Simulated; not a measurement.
**Single-point calculation, with input and output: C₂H₄OSi**

System: C₂H₄OSi.
Method: RKS PBE0-D4/def2-TZVPP.

The geometry comes from this level: PBE0-D4/def2-TZVP.

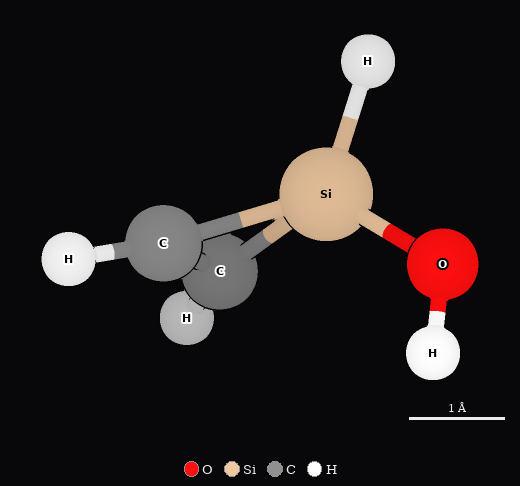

The structure (ball-and-stick view, seen at a tilt). Bond lengths as drawn: C–C 1.35 Å, C–H 1.08 Å, C–Si 1.79 Å, H–O 0.96 Å, H–Si 1.47 Å and O–Si 1.64 Å.

Input:
```yaml
crystal:
  periodic: [false, false, false]
  atoms:
    - {symbol: O, position_ang: [-0.988127, 1.494696, -0.880905]}
    - {symbol: Si, position_ang: [-0.159716, 0.693199, 0.285207]}
    - {symbol: C, position_ang: [1.029763, -0.612976, -0.007069]}
    - {symbol: C, position_ang: [-0.129252, -1.085228, 0.491710]}
    - {symbol: H, position_ang: [-1.149060, 1.023813, -1.700737]}
    - {symbol: H, position_ang: [-0.074374, 1.656588, 1.395666]}
    - {symbol: H, position_ang: [1.954481, -1.088314, -0.316574]}
    - {symbol: H, position_ang: [-0.483718, -2.081781, 0.732702]}
basis:
  gaussian: {orbitals: def2-TZVPP}
hamiltonian: {xc: pbe0, dispersion: d4}
output: {orbitals: {seedname: orbitals}}
```

Machine: 2 threads of Arm Neoverse V2, 95 GiB of memory available, shared host.

Command:
```bash
dft run in.yaml --threads 2 --pin off --events-out ev --progress --plain --max-ram 4352MiB
```

Log:
```
Functional definition: PBE0
  name "PBE0"
  cite "Adamo & Barone, J. Chem. Phys. 110, 6158 (1999) doi:10.1063/1.478522"
  cite "Perdew, Burke & Ernzerhof, Phys. Rev. Lett. 77, 3865 (1996) doi:10.1103/PhysRevLett.77.3865"
  parent pbe
  parameter a = 0.25
  parameter kappa = 0.804
  parameter beta = 0.06672455060314922
  exchange = (1 - a)*pbe_x(kappa = kappa, mu = beta*pi^2/3) + a*exact_x
  correlation = pbe_c(beta = beta)
1038 factors; their error is unknown
mean field evaluation 1: about -12047.6865 eV, gradient 6.8e1 eV
mean field evaluation 2: about -12040.4609 eV, gradient 8.9e1 eV
mean field evaluation 4: about -12056.9241 eV, gradient 4.8e0 eV
mean field evaluation 8: about -12056.9724 eV, gradient 2.5e-2 eV
mean field evaluation 16: about -12056.9962 eV, gradient 3.5e-5 eV
mean field -12056.99624780 eV, -443.0864395809 hartree, gradient 3.5e-5 eV, S^2 0.000000; 0 other end points of the search recorded, 0 dependent functions left out
reference -12056.99627661 eV, -443.0864406396 hartree; 19, 19 occupied and 172, 172 virtual orbitals, 1038 factors
Total energy: -12057.12019110 eV, -443.0909944134 hartree
```

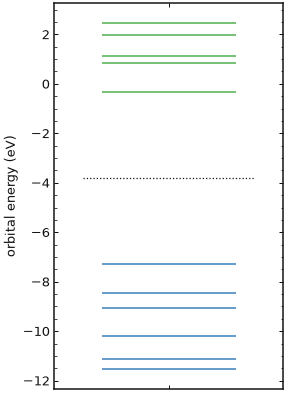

Orbital energies near the frontier; the dotted line parts filled from empty levels, and levels within 0.02 eV of each other stand side by side. Highest filled −7.28 eV, lowest empty −0.33 eV, 6.95 eV apart.

Key numbers:

| quantity | value |
| --- | --- |
| outcome | converged |
| total energy | −12057.1202 eV |
| mean-field energy | −12056.9963 eV |
| dispersion energy | −0.1239 eV |
| SCF solution under orbital rotations | stable |
| HOMO | −7.28 eV |
| LUMO | −0.33 eV |
| wall time | 2.8 s (CPU time 5.4 s) |
| peak memory | 0.39 GiB |
